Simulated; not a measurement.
## Geometry relaxation of C₃H₁₀Si

The run: geometry relaxation of C₃H₁₀Si. Method and program: RKS PBE0-D4/def2-SVP.

The input holds or restrains some coordinates. Forces given for the steps count only the free coordinates. Figures and captions count atoms from 1; the log counts them from 0 in places.

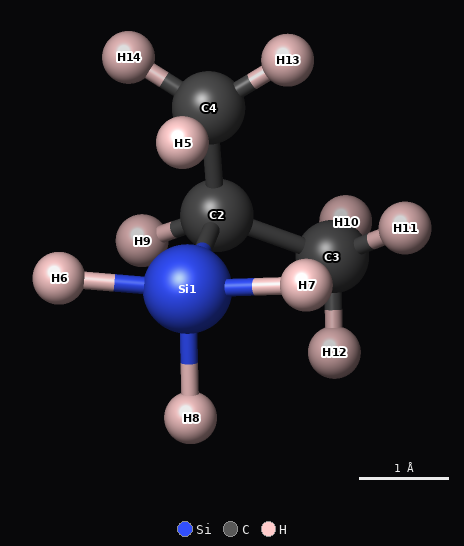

**Figure 1.** The input geometry (ball-and-stick view, seen at a tilt; atoms are numbered from 1 in the order of the input).

## Input file
```yaml
crystal:
  periodic: [false, false, false]
  atoms:
    - {symbol: Si, position_ang: [0.676400, -0.606200, 1.193800]}
    - {symbol: C, position_ang: [-0.637200, -0.046200, -0.245000]}
    - {symbol: C, position_ang: [-0.074700, -0.342600, -1.603000]}
    - {symbol: C, position_ang: [-0.527000, 1.230100, 0.310100]}
    - {symbol: H, position_ang: [0.639000, 1.091400, 1.682100]}
    - {symbol: H, position_ang: [-0.250100, -0.760400, 2.320300]}
    - {symbol: H, position_ang: [1.943000, -0.204400, 0.574700]}
    - {symbol: H, position_ang: [0.781300, -2.081900, 0.852700]}
    - {symbol: H, position_ang: [-1.542000, -0.592100, -0.025400]}
    - {symbol: H, position_ang: [-0.806800, -0.100300, -2.376900]}
    - {symbol: H, position_ang: [0.824000, 0.240400, -1.787200]}
    - {symbol: H, position_ang: [0.172300, -1.398200, -1.696100]}
    - {symbol: H, position_ang: [0.085800, 1.968900, -0.177400]}
    - {symbol: H, position_ang: [-1.284200, 1.601500, 0.977400]}
basis:
  gaussian: {orbitals: def2-SVP}
hamiltonian: {xc: pbe0, dispersion: d4}
relax: {f_tol: 0.04, max_steps: 150, escape_saddle: false, constraints: [{distance: [0, 4]}, {distance: [0, 1]}, {distance: [3, 4]}]}
```

Hardware: 4 threads of Arm Neoverse V1, 23 GiB of memory available, shared host.

Run as:
```bash
dft run in.yaml --threads 4 --pin off --events-out ev --progress --plain --max-ram 9574MiB
```

## The program's output
```
Functional definition: PBE0
  name "PBE0"
  cite "Adamo & Barone, J. Chem. Phys. 110, 6158 (1999) doi:10.1063/1.478522"
  cite "Perdew, Burke & Ernzerhof, Phys. Rev. Lett. 77, 3865 (1996) doi:10.1103/PhysRevLett.77.3865"
  parent pbe
  parameter a = 0.25
  parameter kappa = 0.804
  parameter beta = 0.06672455060314922
  exchange = (1 - a)*pbe_x(kappa = kappa, mu = beta*pi^2/3) + a*exact_x
  correlation = pbe_c(beta = beta)
1219 factors; integrals over basis functions are off by at most 5.6e-4 eV
mean field evaluation 1: about -11128.7182 eV, gradient 5.2e1 eV
mean field evaluation 2: about -11120.9555 eV, gradient 7.2e1 eV
mean field evaluation 4: about -11135.7457 eV, gradient 3.8e0 eV
mean field evaluation 8: about -11135.7962 eV, gradient 1.6e-1 eV
mean field evaluation 16: about -11135.7963 eV, gradient 3.8e-5 eV
mean field -11135.79626866 eV, -409.2329647596 hartree, gradient 3.8e-5 eV, S^2 0.000000; 0 other end points of the search recorded, 0 dependent functions left out
the calculation of the forces begins
reference -11135.79629808 eV, -409.2329658406 hartree; 21, 21 occupied and 89, 89 virtual orbitals, 1219 factors
relax step   1: F+E_penalty+E_count = -11136.03995418 eV  Δ(F+E_penalty+E_count) = +0.000e0 eV  max|allowed force component| = 9.186e-1 eV/Å  Δτ_max = 0.0000 Å  (26 SCF iters, accepted)
  distance Si 0 - H 4 held at 1.766828 Å   reaction = -8.2655e-1 eV/Å
  distance Si 0 - C 1 held at 2.027138 Å   reaction = +1.2458e0 eV/Å
  distance C 3 - H 4 held at 1.805873 Å   reaction = +1.8171e0 eV/Å
these checks for a lower state are left out or cut short: starts, cluster_reference, orbital_swaps, neighbouring_geometries, increment
1219 factors; integrals over basis functions are off by at most 6.3e-4 eV
mean field -11136.05696481 eV, -409.2425451664 hartree, gradient 1.3e-5 eV, S^2 0.000000; 0 other end points of the search recorded, 0 dependent functions left out
the calculation of the forces begins
reference -11136.05699467 eV, -409.2425462634 hartree; 21, 21 occupied and 89, 89 virtual orbitals, 1219 factors
relax step   2: F+E_penalty+E_count = -11136.29881329 eV  Δ(F+E_penalty+E_count) = -2.589e-1 eV  max|allowed force component| = 8.901e-1 eV/Å  Δτ_max = 0.1940 Å  (29 SCF iters, accepted)
  distance Si 0 - H 4 held at 1.766828 Å   reaction = -1.0442e0 eV/Å
  distance Si 0 - C 1 held at 2.027138 Å   reaction = +1.2196e0 eV/Å
  distance C 3 - H 4 held at 1.805873 Å   reaction = +2.0961e0 eV/Å
these checks for a lower state are left out or cut short: starts, cluster_reference, orbital_swaps, neighbouring_geometries, increment
1219 factors; integrals over basis functions are off by at most 6.9e-4 eV
mean field -11136.14751505 eV, -409.2458728263 hartree, gradient 2.6e-5 eV, S^2 0.000000; 0 other end points of the search recorded, 0 dependent functions left out
the calculation of the forces begins
reference -11136.14754510 eV, -409.2458739304 hartree; 21, 21 occupied and 89, 89 virtual orbitals, 1219 factors
relax step   3: F+E_penalty+E_count = -11136.38681788 eV  Δ(F+E_penalty+E_count) = -8.800e-2 eV  max|allowed force component| = 6.318e-1 eV/Å  Δτ_max = 0.1947 Å  (29 SCF iters, accepted)
  distance Si 0 - H 4 held at 1.766828 Å   reaction = -1.3514e0 eV/Å
  distance Si 0 - C 1 held at 2.027138 Å   reaction = +1.1294e0 eV/Å
  distance C 3 - H 4 held at 1.805873 Å   reaction = +2.4708e0 eV/Å
these checks for a lower state are left out or cut short: starts, cluster_reference, orbital_swaps, neighbouring_geometries, increment
1219 factors; integrals over basis functions are off by at most 6.6e-4 eV
mean field evaluation 32: about -11136.1040 eV, gradient 3.9e0 eV
mean field -11136.17892510 eV, -409.2470271242 hartree, gradient 2.2e-5 eV, S^2 0.000000; 0 other end points of the search recorded, 0 dependent functions left out
the calculation of the forces begins
reference -11136.17895504 eV, -409.2470282245 hartree; 21, 21 occupied and 89, 89 virtual orbitals, 1219 factors
relax step   4: F+E_penalty+E_count = -11136.41745306 eV  Δ(F+E_penalty+E_count) = -3.064e-2 eV  max|allowed force component| = 2.698e-1 eV/Å  Δτ_max = 0.0991 Å  (28 SCF iters, accepted)
  distance Si 0 - H 4 held at 1.766828 Å   reaction = -1.4096e0 eV/Å
  distance Si 0 - C 1 held at 2.027138 Å   reaction = +1.2268e0 eV/Å
  distance C 3 - H 4 held at 1.805873 Å   reaction = +2.7609e0 eV/Å
these checks for a lower state are left out or cut short: starts, cluster_reference, orbital_swaps, neighbouring_geometries, increment
1219 factors; integrals over basis functions are off by at most 6.4e-4 eV
mean field -11136.19701402 eV, -409.2476918797 hartree, gradient 3.9e-5 eV, S^2 0.000000; 0 other end points of the search recorded, 0 dependent functions left out
the calculation of the forces begins
reference -11136.19704388 eV, -409.2476929770 hartree; 21, 21 occupied and 89, 89 virtual orbitals, 1219 factors
relax step   5: F+E_penalty+E_count = -11136.43567936 eV  Δ(F+E_penalty+E_count) = -1.823e-2 eV  max|allowed force component| = 1.281e-1 eV/Å  Δτ_max = 0.0544 Å  (25 SCF iters, accepted)
  distance Si 0 - H 4 held at 1.766828 Å   reaction = -1.4959e0 eV/Å
  distance Si 0 - C 1 held at 2.027138 Å   reaction = +1.4232e0 eV/Å
  distance C 3 - H 4 held at 1.805873 Å   reaction = +2.8762e0 eV/Å
these checks for a lower state are left out or cut short: starts, cluster_reference, orbital_swaps, neighbouring_geometries, increment
1219 factors; integrals over basis functions are off by at most 6.4e-4 eV
mean field -11136.20039033 eV, -409.2478159569 hartree, gradient 4.9e-5 eV, S^2 0.000000; 0 other end points of the search recorded, 0 dependent functions left out
the calculation of the forces begins
reference -11136.20042012 eV, -409.2478170518 hartree; 21, 21 occupied and 89, 89 virtual orbitals, 1219 factors
relax step   6: F+E_penalty+E_count = -11136.43927739 eV  Δ(F+E_penalty+E_count) = -3.598e-3 eV  max|allowed force component| = 2.082e-1 eV/Å  Δτ_max = 0.0821 Å  (25 SCF iters, accepted)
  distance Si 0 - H 4 held at 1.766828 Å   reaction = -1.5886e0 eV/Å
  distance Si 0 - C 1 held at 2.027138 Å   reaction = +1.5315e0 eV/Å
  distance C 3 - H 4 held at 1.805873 Å   reaction = +2.9079e0 eV/Å
these checks for a lower state are left out or cut short: starts, cluster_reference, orbital_swaps, neighbouring_geometries, increment
1219 factors; integrals over basis functions are off by at most 6.4e-4 eV
mean field -11136.20321432 eV, -409.2479197366 hartree, gradient 4.6e-5 eV, S^2 0.000000; 0 other end points of the search recorded, 0 dependent functions left out
the calculation of the forces begins
reference -11136.20324412 eV, -409.2479208318 hartree; 21, 21 occupied and 89, 89 virtual orbitals, 1219 factors
relax step   7: F+E_penalty+E_count = -11136.44201533 eV  Δ(F+E_penalty+E_count) = -2.738e-3 eV  max|allowed force component| = 2.490e-2 eV/Å  Δτ_max = 0.0294 Å  (25 SCF iters, accepted)
  distance Si 0 - H 4 held at 1.766828 Å   reaction = -1.5821e0 eV/Å
  distance Si 0 - C 1 held at 2.027138 Å   reaction = +1.5140e0 eV/Å
  distance C 3 - H 4 held at 1.805873 Å   reaction = +2.9096e0 eV/Å
1219 factors; integrals over basis functions are off by at most 6.4e-4 eV
mean field evaluation 64: about -11136.2032 eV, gradient 2.3e-2 eV
```

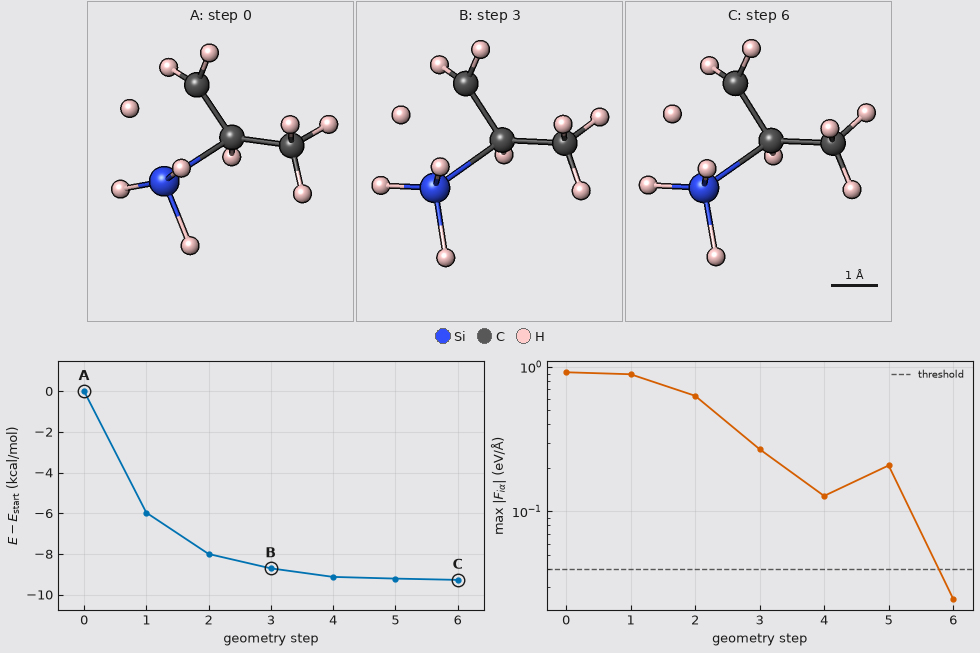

**Figure 2.** Frames of the restrained relaxation (ball-and-stick view, seen at a tilt) above the curves, on which the letters mark them (the first geometry is step 0 here and step 1 in the log).

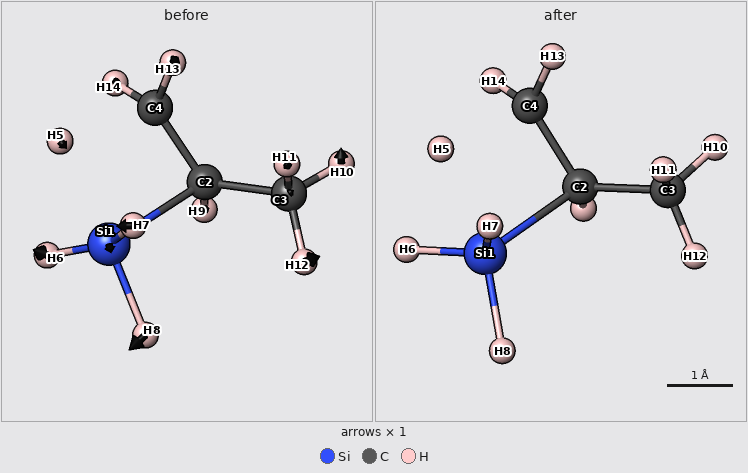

**Figure 3.** Before (left) and after (right) the restrained relaxation, at one scale (ball-and-stick view, seen at a tilt). The black arrows give the displacements, at true length. The energy falls by 9.27 kcal/mol in 6 geometry steps. The largest force component goes from 0.92 to 0.025 eV/Å. H8 moves most after the best rigid fit: 0.37 Å. By element the largest moves are H 0.37 Å, Si 0.15 Å, C 0.09 Å. Distances before and after: C2–C4 1.396 → 1.483 Å, Si1–H6 1.467 → 1.496 Å, C2–H9 1.079 → 1.101 Å, C4–H14 1.075 → 1.095 Å. Among the angles that change: H6–Si1–H7 154.0° → 125.6°, C2–Si1–H8 98.8° → 113.8°, C2–Si1–H6 99.5° → 107.6°. (Atoms are counted from 1 in the order of the input.)

```
mean field -11136.20321432 eV, -409.2479197366 hartree, gradient 4.6e-5 eV, S^2 0.000000; 1 other end points of the search recorded, 0 dependent functions left out
the calculation of the forces begins
reference -11136.20324412 eV, -409.2479208318 hartree; 21, 21 occupied and 89, 89 virtual orbitals, 1219 factors
Total energy: -11136.44204513 eV, -409.2566966069 hartree
Atom 0 at     0.655045    -0.757511     1.185106 Å, force    -0.957315    -1.055468    -1.439693 eV/Å
Atom 1 at    -0.612225    -0.116478    -0.261405 Å, force     0.931326    -0.477202     1.097651 eV/Å
Atom 2 at    -0.106923    -0.303934    -1.680949 Å, force     0.002842     0.014874    -0.000204 eV/Å
Atom 3 at    -0.557009     1.255943     0.297535 Å, force     1.968674    -0.500722     2.078761 eV/Å
Atom 4 at     0.661731     0.960619     1.597010 Å, force    -1.963592     2.020247    -1.722406 eV/Å
Atom 5 at    -0.046876    -0.610913     2.498339 Å, force     0.003997    -0.000820    -0.004798 eV/Å
Atom 6 at     1.986402    -0.167319     0.838290 Å, force    -0.001092    -0.002516    -0.001717 eV/Å
Atom 7 at     0.939860    -2.262074     1.134808 Å, force     0.003703    -0.006704     0.001885 eV/Å
Atom 8 at    -1.591495    -0.592711    -0.101354 Å, force     0.003645    -0.001603    -0.003432 eV/Å
Atom 9 at    -0.788852     0.156068    -2.416509 Å, force    -0.007387    -0.005478     0.001079 eV/Å
Atom 10 at     0.883879     0.156572    -1.817400 Å, force     0.011655    -0.008649    -0.010421 eV/Å
Atom 11 at    -0.014726    -1.370393    -1.935507 Å, force    -0.000182     0.009777    -0.000371 eV/Å
Atom 12 at    -0.030459     2.036600    -0.263119 Å, force     0.005507     0.011470    -0.001689 eV/Å
Atom 13 at    -1.378552     1.615533     0.925257 Å, force    -0.001780     0.002794     0.005354 eV/Å
Dipole moment:    -0.212053     0.270644    -0.193474 e Å
```

## Trajectory as extended XYZ (Å, eV, eV/Å), 7 frames, from step=1 to step=7
```
14
Properties=species:S:1:pos:R:3:forces:R:3 step=1 energy=-11136.03995
Si    0.6764   -0.6062    1.1938   -1.2076  -0.7571  -1.4582
C    -0.6372   -0.0462   -0.2450    0.7926  -1.1781  -0.0344
C    -0.0747   -0.3426   -1.6030   -0.1900   0.0412  -0.0523
C    -0.5270    1.2301    0.3101    1.2125   0.6589   1.8692
H     0.6390    1.0914    1.6821   -0.9297   0.4919  -0.9772
H    -0.2501   -0.7604    2.3203   -0.2133   0.2536   0.7259
H     1.9430   -0.2044    0.5747    0.6041   0.4855  -0.0252
H     0.7813   -2.0819    0.8527    0.3305  -0.5381   0.2277
H    -1.5420   -0.5921   -0.0254   -0.5792  -0.2453   0.2407
H    -0.8068   -0.1003   -2.3769   -0.1857   0.0630  -0.3378
H     0.8240    0.2404   -1.7872    0.3928   0.1917  -0.1648
H     0.1723   -1.3982   -1.6961    0.1414  -0.3780  -0.1038
H     0.0858    1.9689   -0.1774    0.3212   0.5711  -0.3033
H    -1.2842    1.6015    0.9774   -0.4894   0.3398   0.3934
14
Properties=species:S:1:pos:R:3:forces:R:3 step=2 energy=-11136.29881
Si    0.6421   -0.6677    1.1676   -0.7300  -0.9534  -1.1537
C    -0.6458   -0.0442   -0.2683    0.9153  -1.2435   0.5675
C    -0.0899   -0.3330   -1.6434   -0.1322   0.0685  -0.0706
C    -0.5142    1.2418    0.3270    1.2272   0.6332   1.8416
H     0.6510    1.0205    1.6888   -1.3089   0.9521  -1.3455
H    -0.2441   -0.6957    2.3765    0.1187   0.0495   0.0913
H     1.9293   -0.1414    0.6112    0.0798   0.0147   0.1273
H     0.8847   -2.1901    0.9762    0.0660   0.1820   0.1731
H    -1.5708   -0.5799   -0.0415   -0.2460   0.0425  -0.0046
H    -0.8202   -0.0819   -2.4266   -0.0451   0.0359  -0.1128
H     0.8236    0.2430   -1.8331    0.1058   0.0560  -0.0438
H     0.1574   -1.3964   -1.7489    0.0272  -0.0960  -0.0631
H     0.0884    2.0015   -0.1732    0.0691   0.1574  -0.0642
H    -1.2919    1.6235    0.9878   -0.1470   0.1009   0.0574
14
Properties=species:S:1:pos:R:3:forces:R:3 step=3 energy=-11136.38682
Si    0.6377   -0.7291    1.1690   -0.5849  -1.1950  -1.0028
C    -0.6273   -0.0633   -0.2682    0.7716  -1.0028   0.8557
C    -0.1096   -0.3102   -1.6781   -0.0251   0.0299  -0.0270
C    -0.5302    1.2695    0.3207    1.5916   0.0445   1.8428
H     0.6507    0.9699    1.6537   -1.6725   1.5179  -1.5414
H    -0.1715   -0.6926    2.4500    0.1908   0.1251  -0.2289
H     1.9753   -0.1933    0.7061   -0.2468   0.0599   0.1506
H     0.9733   -2.2571    1.1362   -0.1534   0.3798  -0.0713
H    -1.5944   -0.5584   -0.0755    0.0734   0.1264  -0.0640
H    -0.8494   -0.0184   -2.4460    0.0535   0.0203   0.0752
H     0.8158    0.2571   -1.8704   -0.0406  -0.0245   0.0158
H     0.1233   -1.3773   -1.8348   -0.0518   0.1054   0.0045
H     0.0631    2.0397   -0.1928   -0.0693  -0.0896   0.0259
H    -1.3568    1.6635    0.9300    0.1633  -0.0975  -0.0352
14
Properties=species:S:1:pos:R:3:forces:R:3 step=4 energy=-11136.41745
Si    0.6449   -0.7600    1.1854   -0.6705  -0.9784  -1.2758
C    -0.6081   -0.1042   -0.2669    0.6898  -0.4343   0.9781
C    -0.1184   -0.3079   -1.6954    0.0411  -0.0620   0.0083
C    -0.5206    1.2585    0.3070    1.6268  -0.3538   2.1148
H     0.6363    0.9426    1.6572   -1.7733   1.8467  -1.7897
H    -0.1323   -0.6354    2.4769    0.1654  -0.0493  -0.2031
H     1.9656   -0.1384    0.7881   -0.1752  -0.1864   0.1353
H     0.9752   -2.2751    1.1579   -0.0748   0.2698  -0.0197
H    -1.5980   -0.5654   -0.0966    0.1619   0.0579  -0.0158
H    -0.8566    0.0477   -2.4408    0.0881  -0.0164   0.1412
H     0.8247    0.2363   -1.8746   -0.0599  -0.0483   0.0123
H     0.0749   -1.3756   -1.9059   -0.0569   0.1600   0.0264
H     0.0463    2.0324   -0.2315   -0.0436  -0.1152   0.0666
H    -1.3342    1.6445    0.9392    0.0812  -0.0903  -0.1790
14
Properties=species:S:1:pos:R:3:forces:R:3 step=5 energy=-11136.43568
Si    0.6563   -0.7649    1.1872   -0.9187  -0.9495  -1.3899
C    -0.6073   -0.1151   -0.2586    0.8397  -0.3965   1.0259
C    -0.1163   -0.3046   -1.6843   -0.0141  -0.0586  -0.0854
C    -0.5396    1.2575    0.3008    1.9047  -0.4699   2.0859
H     0.6527    0.9478    1.6213   -1.9396   1.9794  -1.7106
H    -0.0949   -0.6256    2.4809    0.1043  -0.0469  -0.0678
H     1.9846   -0.1539    0.8329   -0.0916  -0.0740   0.0496
H     0.9627   -2.2684    1.1393   -0.0115   0.0531   0.0066
H    -1.5953   -0.5765   -0.0967    0.0845  -0.0084   0.0102
H    -0.8427    0.0950   -2.4180    0.0931  -0.0313   0.0814
H     0.8431    0.2133   -1.8495   -0.0369  -0.0405   0.0016
H     0.0384   -1.3722   -1.9199   -0.0299   0.1281   0.0237
H     0.0305    2.0255   -0.2379   -0.0571  -0.0467  -0.0130
H    -1.3725    1.6420    0.9025    0.0732  -0.0382  -0.0182
14
Properties=species:S:1:pos:R:3:forces:R:3 step=6 energy=-11136.43928
Si    0.6480   -0.7554    1.1796   -0.9078  -1.0427  -1.4350
C    -0.6146   -0.1028   -0.2658    0.9520  -0.7012   1.0784
C    -0.1027   -0.3082   -1.6807   -0.0387   0.0608   0.0283
C    -0.5600    1.2610    0.2993    1.9830  -0.3455   2.1181
H     0.6533    0.9601    1.6025   -1.9396   2.0407  -1.7090
H    -0.0233   -0.6171    2.5103   -0.0343   0.0010  -0.0381
H     1.9772   -0.1627    0.8361    0.0262  -0.0025  -0.0131
H     0.9277   -2.2610    1.1080   -0.0023  -0.0042   0.0062
H    -1.5882   -0.5887   -0.1053   -0.0467   0.0247  -0.0054
H    -0.7813    0.1393   -2.4267   -0.0198  -0.0093  -0.0015
H     0.8876    0.1494   -1.8234    0.0430  -0.0012   0.0025
H    -0.0122   -1.3793   -1.9118    0.0126  -0.0099  -0.0359
H    -0.0306    2.0483   -0.2507   -0.0041  -0.0158   0.0005
H    -1.3811    1.6171    0.9288   -0.0236   0.0051   0.0040
14
Properties=species:S:1:pos:R:3:forces:R:3 step=7 energy=-11136.44202
Si    0.6550   -0.7575    1.1851   -0.9573  -1.0555  -1.4397
C    -0.6122   -0.1165   -0.2614    0.9313  -0.4772   1.0977
C    -0.1069   -0.3039   -1.6809    0.0028   0.0149  -0.0002
C    -0.5570    1.2559    0.2975    1.9687  -0.5007   2.0788
H     0.6617    0.9606    1.5970   -1.9636   2.0202  -1.7224
H    -0.0469   -0.6109    2.4983    0.0040  -0.0008  -0.0048
H     1.9864   -0.1673    0.8383   -0.0011  -0.0025  -0.0017
H     0.9399   -2.2621    1.1348    0.0037  -0.0067   0.0019
H    -1.5915   -0.5927   -0.1014    0.0036  -0.0016  -0.0034
H    -0.7889    0.1561   -2.4165   -0.0074  -0.0055   0.0011
H     0.8839    0.1566   -1.8174    0.0117  -0.0086  -0.0104
H    -0.0147   -1.3704   -1.9355   -0.0002   0.0098  -0.0004
H    -0.0305    2.0366   -0.2631    0.0055   0.0115  -0.0017
H    -1.3786    1.6155    0.9253   -0.0018   0.0028   0.0054
```

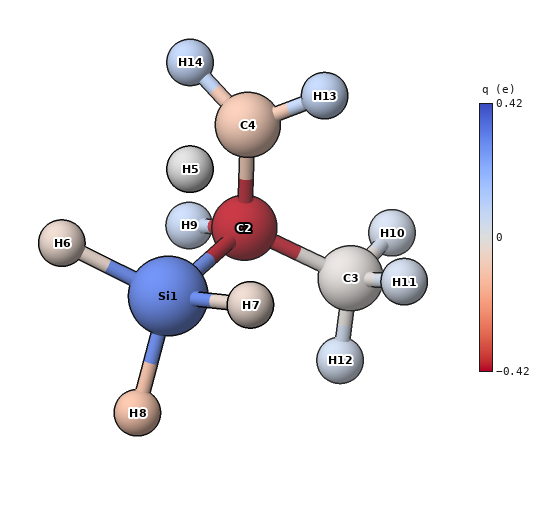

**Figure 4.** Mulliken charges, as the colour of each atom (ball-and-stick view, seen at a tilt; atoms are numbered from 1 in the order of the input). By element: Si +0.29, C −0.40 to −0.01 and H −0.12 to +0.10 e.

## Summary

- outcome: converged under the restraints of the input
- total energy: −11136.4420 eV
- mean-field energy: −11136.2032 eV
- dispersion energy: −0.2388 eV
- SCF solution under orbital rotations: stable
- largest force (length of the vector) at the end, held atoms and coordinates included: 3.302 eV/Å
- dipole moment: 1.89 D
- wall time: 12 s (CPU time 43 s)
- peak memory: 0.23 GiB
